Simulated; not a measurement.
# Where the states of MoSi₂ lie

MoSi₂ in the tetragonal space group I4/mmm; a = 3.200 Å and c = 7.861 Å. A PBE calculation by the program (a plane-wave cutoff of 420 eV and 18 × 18 × 18 k-points); the density of states was taken on 24 × 24 × 24 k-points. Zero is the Fermi level.

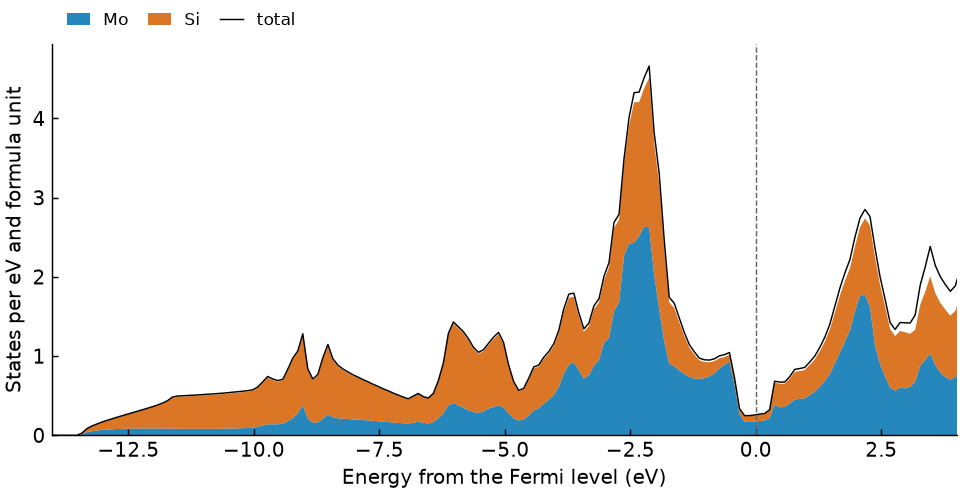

At the Fermi level lie 0.26 states per eV and formula unit, mostly Mo 4d (68 %) with Si 3p (29 %). From the Fermi level filled states run without a break down to −13.4 eV; the lowest 1 eV of this range is a mix of Si 3s (50 %), Mo 5s (35 %) and Si 3p (13 %). The tallest filled peak in the plot stands near −2.1 eV and is a mix of Mo 4d (54 %) and Si 3p (39 %).

Measured cost: 6.8 s on 8 threads of Arm Neoverse V1, shared host (SCF and DOS, PBE, Si2Mo, 3 atoms, k-mesh 18×18×18, cutoff 420 eV, dense mesh 24×24×24).
